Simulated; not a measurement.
Run report: EuMg2Bi2, geometry relaxation (part 1 of 2)

System: EuMg2Bi2 (P-3m1, 5 atoms in the cell).
Method: DFT PBE+U, scalar-relativistic, plane waves, PAW, Ueff = 6 eV on Eu f, spin-polarised.

The structure derives from an entry of the Crystallography Open Database. Figures and captions count atoms from 1; the log counts them from 0 in places.

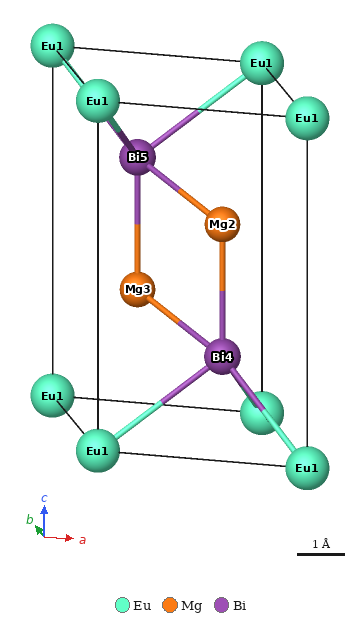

Figure 1. The structure as given in the input (ball-and-stick view of the cell of the calculation, seen slightly off an axis; atoms are numbered from 1 in the order of the input). Near neighbours in the crystal (not all of them lie inside the picture): Eu has 6 Bi at 3.38 Å; Mg has 4 Bi at 2.92 to 2.96 Å; Bi has 3 Eu at 3.38 Å and 4 Mg at 2.92 to 2.96 Å.

Key numbers

| quantity | value |
| --- | --- |
| outcome | converged |
| space group (tolerance 0.01 Å) | P-3m1 (164) |
| electrons treated | 67 |
| free energy | −37409.9135 eV |
| Fermi energy | 8.694 eV |
| gap on the k-point mesh | 0.30 eV |
| net moment of the cell | 7.00 μB |
| integrated absolute moment | 7.22 μB |
| pressure | 1.48 GPa |
| final volume | 154.52 Å³ |
| largest force (length of the vector) at the end | 0.005 eV/Å |
| final cell | a = 4.784 Å, b = 4.784 Å, c = 7.796 Å, α = 90.00°, β = 90.00°, γ = 120.00° |
| hardware | 4 threads of Arm Neoverse V1, 24 GiB of memory available, shared host |
| wall time | 24 s (CPU time 90 s) |
| peak memory | 0.77 GiB |

Remarks

DFT+U on an f shell has many self-consistent states, and spin–orbit coupling is left out here.

Input file
```yaml
crystal:
  lattice:
    - [4.7716, 0.0, 0.0]
    - [-2.3858, 4.1323268167, 0.0]
    - [0.0, 0.0, 7.8365]
  atoms:
    - { symbol: Eu, position: [0.0, 0.0, 0.0], spin: 7.65 }
    - { symbol: Mg, position: [0.6666666667, 0.3333333333, 0.6276] }
    - { symbol: Mg, position: [0.3333333333, 0.6666666667, 0.3724] }
    - { symbol: Bi, position: [0.6666666667, 0.3333333333, 0.24992] }
    - { symbol: Bi, position: [0.3333333333, 0.6666666667, 0.75008] }
basis:
  ecutwfc: 420
  ecutrho_ratio: 4
kpoints:
  mp_grid: { grid: [6, 6, 4] }
hamiltonian:
  xc: pbe
  hubbard: { sites: [{ species: Eu, l: f, u_eff: 6.0 }] }
scf:
  occupations: { method: gaussian, width: 0.05 }
  lower_state_search: "off"
output:
  forces: true
  stress: true
  eigenvalues: true
  populations: true
magnetization:
  spin_polarized: true
relax:
  f_tol: 0.04
  max_steps: 40
  cell: { stress_tol: 0.4, fix: [volume] }
checkpoint:
  read: start.run
  write: ck
  compress: false
  write_wavefunctions: false
  write_every: 100000
```

Launch command:
```bash
dft run input.yaml --threads 4 --pin off --max-ram 10240MiB --backend cpu --events-out ev --progress --plain --runs-dir out
```

Log
```
Warning: checkpoint.read: spin seed differs: saved 8d924785e9b9…, current 54cb2d62cb0f…; the loaded state replaces the seed-built initial guess (but the starting_ns of a DFT+U solve that opens without the state's occupation matrices), so the run may converge into the producing seed's basin, or, where the symmetry group that follows from this deck's starting moments and starting_ns does not hold the saved magnetisation, lose that magnetisation at its first build. Where atoms have moved since the state was saved, this difference can also decide whether moments are moved with them. A self-consistent run of this deck without the state starts from its starting moments and, under a DFT+U term, its starting_ns
Eu: projections on atomic orbitals take those of the free atom [Kr 4d10] 4f7 5s2 5p6 5d0 6s2, of charge +0.00 (hamiltonian.pseudopotentials.projection_atoms); the dataset's partial waves leave at most 1.0e-3 of an orbital's norm unspanned inside its sphere
Mg: projections on atomic orbitals take those of the free atom [He] 2s2 2p6 3s2, of charge +0.00 (hamiltonian.pseudopotentials.projection_atoms); the dataset's partial waves leave at most 2.0e-8 of an orbital's norm unspanned inside its sphere
Bi: projections on atomic orbitals take those of the free atom [Xe 4f14] 5d10 6s2 6p3, of charge +0.00 (hamiltonian.pseudopotentials.projection_atoms); the dataset's partial waves leave at most 4.7e-5 of an orbital's norm unspanned inside its sphere
Engine: dft, aarch64-unknown-linux-gnu
Pseudopotentials: kind: paw
Pseudopotential: Eu, paw, valence charge 17, recommended cutoff 420 eV (normal), Eu.paw
Pseudopotential: Mg, paw, valence charge 10, recommended cutoff 420 eV (normal), Mg.paw
Pseudopotential: Bi, paw, valence charge 15, recommended cutoff 420 eV (normal), Bi.paw
Functional definition: PBE
  parameter kappa = 0.804
  parameter beta = 0.06672455060314922
  exchange = pbe_x(kappa = kappa, mu = beta*pi^2/3)
  correlation = pbe_c(beta = beta)
Crystal: 5 atoms, lattice volume = 154.519 Å³
Basis set: ecut = 420 eV, 3009 PW (Γ), exchange–correlation on 64×64×108 points (8 copies of the dense FFT grid, shifted against one another)
Bands: 45, of which v1, the nominal top of the filled ones, is band 34 counted from 1 (33 counted from 0)
Symmetry: 12 space group operations
Space group: P-3m1 (ITA 164), of the structure as read, at distance tolerance 5.4e-5 Å
Magnetic group: BNS 164.85 (UNI 1315), of the structure as read, at distance tolerance 5.4e-5 Å
k-points: 24 of 144
Non-local potential: Eu, projectors of the file, l = 0: 3, l = 1: 2, l = 2: 2, l = 3: 3
Non-local potential: Mg, projectors of the file, l = 0: 3, l = 1: 2, l = 2: 1
Non-local potential: Bi, projectors of the file, l = 0: 2, l = 1: 2, l = 2: 2, l = 3: 2
PAW form: soft (Blöchl's): semilocal exchange-correlation on the pseudo side does not see the compensation charge
PAW one-centre angular grid: Eu, 590 points (default); XC on 64 Gauss nodes
PAW one-centre angular grid: Mg, 110 points (default); XC on 64 Gauss nodes
PAW one-centre angular grid: Bi, 590 points (default); XC on 64 Gauss nodes
Initial density: read from a saved state, or passed on in memory by an earlier SCF of this step, an earlier step, the calling program or the single point that the run made first
Stability of the state it starts from, as read at its close in the collinear treatment: not read negative (Ritz values of 1 − χ₀K, real part plus size of imaginary part, from 1.0 to 1.5, by its mixing steps under the symmetry group of the SCF that read it); nothing settles its magnetic order
Starting moments: Σ|m| = 7.65 μB on 1 of 5 sites; this step starts from the density that it was given
Initial wavefunctions: pseudopotential atomic-orbital guess
Functional: x = pbe(κ = 0.804, μ = 0.2195149727645171), c = pbe(β = 0.06672455060314922)
iter 1 solved again at ethr=7.37e-7 eV; its pass at ethr=3.10e-3 eV (dr2=4.93e-4 eV) is discarded
SCF iter   1: F=—  HF=-37409.910625 eV  |F-HF|=—  |Δ(HF+E_count)|=         —  Δρ=3.94e-6 (↑3.94e-6 ↓2.80e-6)  dr2=9.63e-8  dr2_m=2.25e-9  M=7.000 μB ∫|m|=7.224 μB  β_m=0.30  ethr=7.37e-7  ⟨swp⟩=3.5  Hψ=16159  notcnv=0
eigensolver tolerance schedule: the retry pair's looser diagonalisation over-reported the residual by 5121.66 of it (diagonalisation noise at an unbounded share of the residual, at the tolerance the schedule requests for it); recorded, not acted on — ethr = c·dr2/N_el stays at c = 1.0e-1
preconditioner: auto → Resta (q_TF=auto, 2.374 Å⁻¹)  ε∞=4.4  [insulator: Δε(μ)=0.338 eV  Ē_g=7.807 eV  σ=0.050 eV  W_gap=1.00  n_scr=34 (ndim 8)  ℏωp=14.3 eV  f_vac=0.025  D(μ)=0.00/eV (n_scr^D=0)  ε∞_Penn≈4.4]
spin=Collinear: Resta preconditioning applied to the charge; magnetization (m = ρ↑ − ρ↓) channel mixes plain (no charge-response kernel on spin).
SCF iter   2: F=—  HF=-37409.910624 eV  |F-HF|=—  |Δ(HF+E_count)|=   6.47e-7  Δρ=2.42e-6 (↑2.42e-6 ↓2.21e-6)  dr2=5.57e-8  dr2_m=2.29e-10  M=7.000 μB ∫|m|=7.224 μB  β_m=0.52  ethr=1.44e-10  ⟨swp⟩=11.7  Hψ=12695  notcnv=0
SCF iter   3: F=-37409.910624 eV  HF=-37409.910624 eV  |F-HF|=2.37e-8  |Δ(HF+E_count)|=   4.93e-8  Δρ=1.28e-6 (↑1.28e-6 ↓1.21e-6)  dr2=1.98e-8  dr2_m=2.70e-11  M=7.000 μB ∫|m|=7.224 μB  ethr=8.32e-11  ⟨swp⟩=2.5  Hψ=6045  notcnv=0
SCF 1 converged in 3 iterations: F = -37409.910624 eV  dr2 = 1.98e-8
  greatest PAW one-centre occupation: 1.000 electrons in one spin orbital (limit 2), on the Eu atom at site 0 (counted from 0), in its partial waves of l = 0
relax step   1: F+E_penalty+E_count = -37409.91062444 eV  Δ(F+E_penalty+E_count) = +0.000e0 eV  max|allowed force component| = 9.962e-2 eV/Å  Δτ_max = 0.0000 Å  P = +1.577 GPa  Ω = 154.519 Å³  fix = [volume]  reactions: volume +1.577 GPa  (3 SCF iters, dr2 threshold 1.00e-7 eV, accepted)
Initial density: handed on by an earlier stage of this run
Initial wavefunctions: those handed on with the density
iter 1 solved again at ethr=1.28e-5 eV; its pass at ethr=3.10e-3 eV (dr2=8.60e-3 eV) is discarded
SCF iter   1: F=—  HF=-37409.913871 eV  |F-HF|=—  |Δ(HF+E_count)|=         —  Δρ=8.01e-4 (↑8.01e-4 ↓6.90e-4)  dr2=7.66e-3  dr2_m=4.75e-4  M=7.000 μB ∫|m|=7.226 μB  β_m=0.30  ethr=1.28e-5  ⟨swp⟩=2.5  Hψ=11977  notcnv=0
preconditioner: auto → Resta (q_TF=auto, 2.374 Å⁻¹)  ε∞=4.4  [insulator: Δε(μ)=0.303 eV  Ē_g=7.796 eV  σ=0.050 eV  W_gap=1.00  n_scr=34 (ndim 8)  ℏωp=14.3 eV  f_vac=0.027  D(μ)=0.00/eV (n_scr^D=0)  ε∞_Penn≈4.4]
spin=Collinear: Resta preconditioning applied to the charge; magnetization (m = ρ↑ − ρ↓) channel mixes plain (no charge-response kernel on spin).
SCF iter   2: F=—  HF=-37409.913066 eV  |F-HF|=—  |Δ(HF+E_count)|=   8.05e-4  Δρ=5.61e-4 (↑5.61e-4 ↓4.90e-4)  dr2=2.59e-3  dr2_m=2.51e-4  M=7.000 μB ∫|m|=7.224 μB  β_m=0.54  ethr=1.14e-5  ⟨swp⟩=1.3  Hψ=2178  notcnv=0
SCF iter   3: F=—  HF=-37409.912719 eV  |F-HF|=—  |Δ(HF+E_count)|=   3.47e-4  Δρ=1.18e-4 (↑1.18e-4 ↓1.08e-4)  dr2=3.58e-5  dr2_m=1.21e-5  M=7.000 μB ∫|m|=7.223 μB  β_m=0.64  ethr=3.87e-6  ⟨swp⟩=2.0  Hψ=2515  notcnv=0
SCF iter   4: F=—  HF=-37409.912726 eV  |F-HF|=—  |Δ(HF+E_count)|=   7.06e-6  Δρ=5.20e-5 (↑5.20e-5 ↓2.44e-5)  dr2=8.10e-6  dr2_m=8.80e-7  M=7.000 μB ∫|m|=7.222 μB  β_m=0.57  ethr=5.34e-8  ⟨swp⟩=2.1  Hψ=3673  notcnv=0
SCF iter   5: F=—  HF=-37409.912724 eV  |F-HF|=—  |Δ(HF+E_count)|=   1.55e-6  Δρ=1.34e-5 (↑1.34e-5 ↓1.14e-5)  dr2=1.58e-6  dr2_m=2.07e-8  M=7.000 μB ∫|m|=7.223 μB  β_m=0.73  ethr=1.21e-8  ⟨swp⟩=2.0  Hψ=3286  notcnv=0
SCF iter   6: F=-37409.912725 eV  HF=-37409.912725 eV  |F-HF|=6.90e-8  |Δ(HF+E_count)|=   2.74e-7  Δρ=4.45e-6 (↑4.45e-6 ↓4.00e-6)  dr2=1.81e-7  dr2_m=6.04e-9  M=7.000 μB ∫|m|=7.223 μB  ethr=7.46e-10  ⟨swp⟩=9.1  Hψ=10070  notcnv=0
SCF 2 converged in 6 iterations: F = -37409.912725 eV  dr2 = 1.81e-7
relax step   2: F+E_penalty+E_count = -37409.91272459 eV  Δ(F+E_penalty+E_count) = -2.100e-3 eV  max|allowed force component| = 6.532e-2 eV/Å  Δτ_max = 0.0321 Å  P = +1.447 GPa  Ω = 154.519 Å³  energy of the carried Pulay correction = -1.785e-17 eV  fix = [volume]  reactions: volume +1.447 GPa  (6 SCF iters, dr2 threshold 5.00e-7 eV, accepted)
iter 1 solved again at ethr=9.02e-7 eV; its pass at ethr=3.10e-3 eV (dr2=6.04e-4 eV) is discarded
SCF iter   1: F=—  HF=-37409.913573 eV  |F-HF|=—  |Δ(HF+E_count)|=         —  Δρ=1.57e-4 (↑1.57e-4 ↓1.53e-4)  dr2=5.94e-4  dr2_m=5.85e-6  M=7.000 μB ∫|m|=7.222 μB  β_m=0.30  ethr=9.02e-7  ⟨swp⟩=3.0  Hψ=10952  notcnv=0
preconditioner: auto → Resta (q_TF=auto, 2.374 Å⁻¹)  ε∞=4.4  [insulator: Δε(μ)=0.306 eV  Ē_g=7.799 eV  σ=0.050 eV  W_gap=1.00  n_scr=34 (ndim 8)  ℏωp=14.3 eV  f_vac=0.026  D(μ)=0.00/eV (n_scr^D=0)  ε∞_Penn≈4.4]
spin=Collinear: Resta preconditioning applied to the charge; magnetization (m = ρ↑ − ρ↓) channel mixes plain (no charge-response kernel on spin).
SCF iter   2: F=—  HF=-37409.913499 eV  |F-HF|=—  |Δ(HF+E_count)|=   7.37e-5  Δρ=1.08e-4 (↑1.08e-4 ↓1.07e-4)  dr2=2.09e-4  dr2_m=3.21e-6  M=7.000 μB ∫|m|=7.222 μB  β_m=0.54  ethr=8.87e-7  ⟨swp⟩=1.1  Hψ=2174  notcnv=0
SCF iter   3: F=—  HF=-37409.913462 eV  |F-HF|=—  |Δ(HF+E_count)|=   3.74e-5  Δρ=2.31e-5 (↑2.27e-5 ↓2.31e-5)  dr2=2.99e-6  dr2_m=1.49e-7  M=7.000 μB ∫|m|=7.223 μB  β_m=0.67  ethr=3.12e-7  ⟨swp⟩=1.9  Hψ=2424  notcnv=0
SCF iter   4: F=—  HF=-37409.913462 eV  |F-HF|=—  |Δ(HF+E_count)|=   2.05e-7  Δρ=1.23e-5 (↑1.23e-5 ↓6.00e-6)  dr2=5.01e-7  dr2_m=3.83e-8  M=7.000 μB ∫|m|=7.223 μB  β_m=0.60  ethr=3.98e-10  ⟨swp⟩=10.4  Hψ=11603  notcnv=0
SCF iter   5: F=-37409.913462 eV  HF=-37409.913462 eV  |F-HF|=1.06e-8  |Δ(HF+E_count)|=   1.18e-7  Δρ=3.92e-6 (↑3.92e-6 ↓2.98e-6)  dr2=9.80e-8  dr2_m=2.63e-9  M=7.000 μB ∫|m|=7.223 μB  ethr=3.98e-10  ⟨swp⟩=5.9  Hψ=7742  notcnv=0
SCF 3 converged in 5 iterations: F = -37409.913462 eV  dr2 = 9.80e-8
relax step   3: F+E_penalty+E_count = -37409.91346160 eV  Δ(F+E_penalty+E_count) = -7.370e-4 eV  max|allowed force component| = 5.048e-3 eV/Å  Δτ_max = 0.0101 Å  P = +1.483 GPa  Ω = 154.519 Å³  fix = [volume]  reactions: volume +1.483 GPa  (5 SCF iters, dr2 threshold 2.67e-7 eV, accepted)
Initial wavefunctions: pseudopotential atomic-orbital guess (no wavefunctions were taken with the density)
iter 1 solved again at ethr=7.20e-7 eV; its pass at ethr=3.10e-3 eV (dr2=4.82e-4 eV) is discarded
SCF iter   1: F=—  HF=-37409.913445 eV  |F-HF|=—  |Δ(HF+E_count)|=         —  Δρ=1.30e-5 (↑1.30e-5 ↓1.28e-5)  dr2=1.34e-7  dr2_m=1.42e-8  M=7.000 μB ∫|m|=7.223 μB  β_m=0.30  ethr=7.20e-7  ⟨swp⟩=3.6  Hψ=16246  notcnv=0
eigensolver tolerance schedule: the retry pair's looser diagonalisation over-reported the residual by 3605.51 of it (diagonalisation noise at 5.15 of the residual, at the tolerance the schedule requests for it); recorded, not acted on — ethr = c·dr2/N_el stays at c = 1.0e-1
preconditioner: auto → Resta (q_TF=auto, 2.374 Å⁻¹)  ε∞=4.4  [insulator: Δε(μ)=0.304 eV  Ē_g=7.799 eV  σ=0.050 eV  W_gap=1.00  n_scr=34 (ndim 8)  ℏωp=14.3 eV  f_vac=0.026  D(μ)=0.00/eV (n_scr^D=0)  ε∞_Penn≈4.4]
spin=Collinear: Resta preconditioning applied to the charge; magnetization (m = ρ↑ − ρ↓) channel mixes plain (no charge-response kernel on spin).
SCF iter   2: F=—  HF=-37409.913456 eV  |F-HF|=—  |Δ(HF+E_count)|=   1.16e-5  Δρ=9.04e-6 (↑9.00e-6 ↓9.04e-6)  dr2=7.32e-8  dr2_m=6.28e-9  M=7.000 μB ∫|m|=7.223 μB  β_m=0.54  ethr=2.00e-10  ⟨swp⟩=3.6  Hψ=5400  notcnv=0
SCF iter   3: F=—  HF=-37409.913465 eV  |F-HF|=—  |Δ(HF+E_count)|=   8.47e-6  Δρ=2.68e-6 (↑2.68e-6 ↓2.40e-6)  dr2=2.12e-8  dr2_m=9.36e-10  M=7.000 μB ∫|m|=7.223 μB  β_m=0.56  ethr=1.09e-10  ⟨swp⟩=2.1  Hψ=2959  notcnv=0
SCF iter   4: F=—  HF=-37409.913465 eV  |F-HF|=—  |Δ(HF+E_count)|=   3.67e-7  Δρ=1.27e-6 (↑1.27e-6 ↓1.21e-6)  dr2=4.06e-9  dr2_m=9.13e-11  M=7.000 μB ∫|m|=7.223 μB  β_m=0.78  ethr=3.17e-11  ⟨swp⟩=2.0  Hψ=2623  notcnv=0
SCF iter   5: F=-37409.913465 eV  HF=-37409.913465 eV  |F-HF|=6.87e-9  |Δ(HF+E_count)|=   1.47e-7  Δρ=4.47e-7 (↑4.47e-7 ↓3.06e-7)  dr2=6.40e-10  dr2_m=3.40e-11  M=7.000 μB ∫|m|=7.223 μB  ethr=4.78e-12  ⟨swp⟩=8.3  Hψ=8819  notcnv=0
SCF 4 converged in 5 iterations: F = -37409.913465 eV  dr2 = 6.40e-10
relax step   4: F+E_penalty+E_count = -37409.91346521 eV  Δ(F+E_penalty+E_count) = -3.606e-6 eV  max|allowed force component| = 5.034e-3 eV/Å  Δτ_max = 0.0000 Å  P = +1.483 GPa  Ω = 154.519 Å³  fix = [volume]  reactions: volume +1.483 GPa  stress off target by 3.19e-2 GPa on what of the cell is left free  SCF on the basis re-selected at this cell (its energy is not comparable with the rows above)  (5 SCF iters)
```

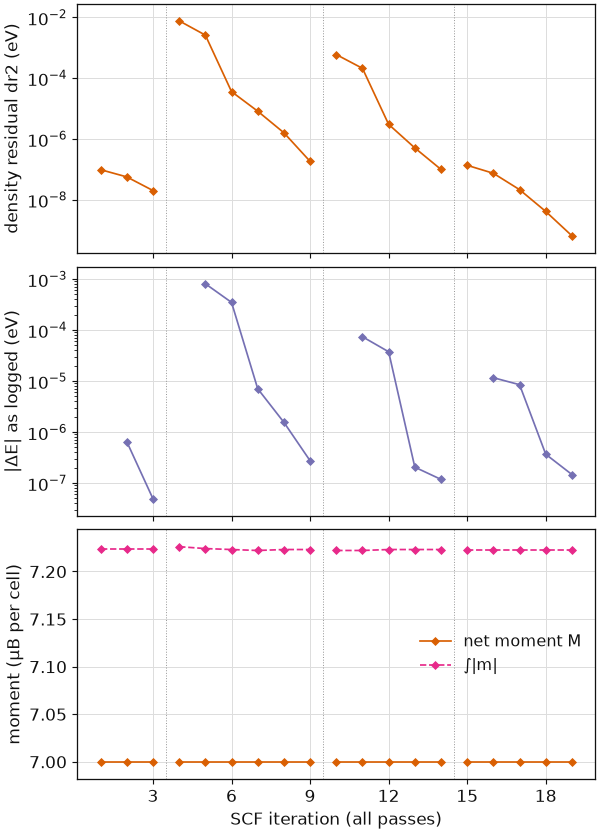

Figure 2. Convergence of the self-consistent field: density residual dr2, size of the energy change and magnetic moment against the SCF iteration. The dotted lines part the SCF passes of the relaxation: geometry steps, rejected trials and re-solves on a re-selected basis. The passes take 3, 6, 5 and 5 iterations. The net moment stays at 7.0 μB per cell.
